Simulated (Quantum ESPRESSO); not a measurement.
# Structure of Ag₃O

Ag₃O in the trigonal space group P3̄1m; a = 5.378 Å and c = 5.033 Å. The picture shows the structure after relaxing cell and atoms with PBE in Quantum ESPRESSO.

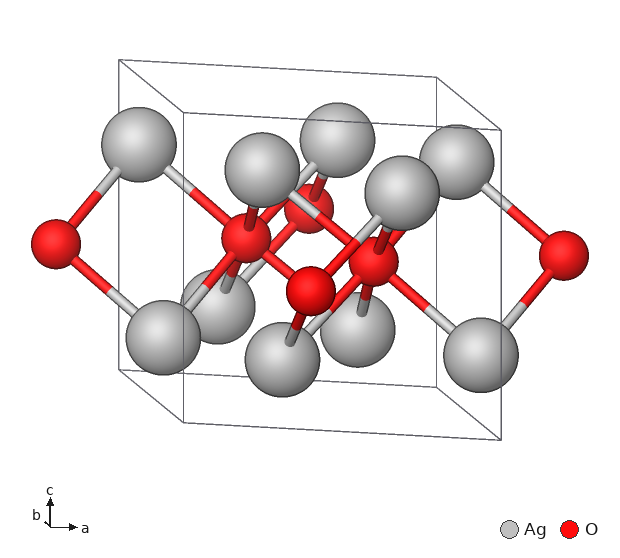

Thin lines mark the conventional cell. Atoms beyond the cell are drawn where they complete the neighbours of those inside.

Around each Ag lie two O, 2.33 Å away. Each O is bound to six Ag. The bonds drawn link the atoms into layers; none run from one layer to the next.

With 2 formula units in a cell of 126.1 Å³ the density is 8.94 g/cm³.

Run time: 20 min on 4 MPI ranks of Arm Neoverse V2, shared host (Quantum ESPRESSO's pw.x, cell relaxation, PBE, Ag3O, 8 atoms, k-mesh 6×6×6, cutoff 884.4 eV).

[This study's Quantum ESPRESSO runs used version 7.5.]
